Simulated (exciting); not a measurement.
# The P K edge of PNO from the Bethe–Salpeter equation

PNO (space group Cc, No. 9), with a = 6.556 Å, b = 6.572 Å, c = 4.620 Å and β = 131.0°. The absorbing P atom has two N at 1.55 Å and two O at 1.60 Å as nearest neighbours. The P K edge comes from the Bethe–Salpeter equation on LDA bands in exciting, an all-electron program, with 27 empty bands on 3 × 3 × 4 k-points and a Lorentzian half width of 0.45 eV. One curve leaves out the interaction between the excited electron and the core hole.

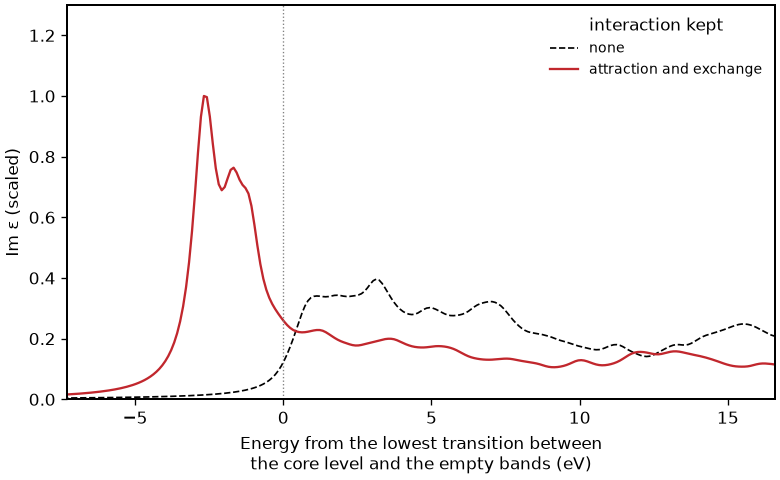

In the range drawn the curve without any interaction is highest at 3.1 eV, the one with the full interaction at −2.6 eV. Of the absorption drawn, the part below 3 eV rises from 25 to 61 %: the attraction between the electron and the hole moves weight down. The maxima at −2.6 and −1.7 eV lie under the onset: there the electron is bound to the core hole. On 36 k-points such energies aren't converged. Fine structure above the first lines is partly a ripple of the mesh. Absolute edge energies aren't given, since Kohn–Sham levels miss them by far. Whether PNO takes this structure at room conditions isn't tested here.

Unless a measurement is named, the values are calculated.

Measured cost of this study's runs, whether or not they are used above (exciting, LDA, LAPW, PNO, 6 atoms), on shared hosts:

| run | k-mesh | empty bands | hardware | runs | wall time |
| --- | --- | --- | --- | --- | --- |
| SCF | 4×4×4 | – | 4 MPI ranks of Intel Xeon at 2.70GHz | 2 | 14 min each |
| core-level BSE | 3×3×4 | 27 | 4 MPI ranks of Intel Xeon at 2.70GHz | 1 | 28 min |
| independent-particle core spectrum, from stored matrix elements | 3×3×4 | 27 | 4 threads of Intel Xeon at 2.70GHz | 1 | 1.5 s |

Each time is that of one step. Some steps read the files of earlier runs, which need not all be listed here.
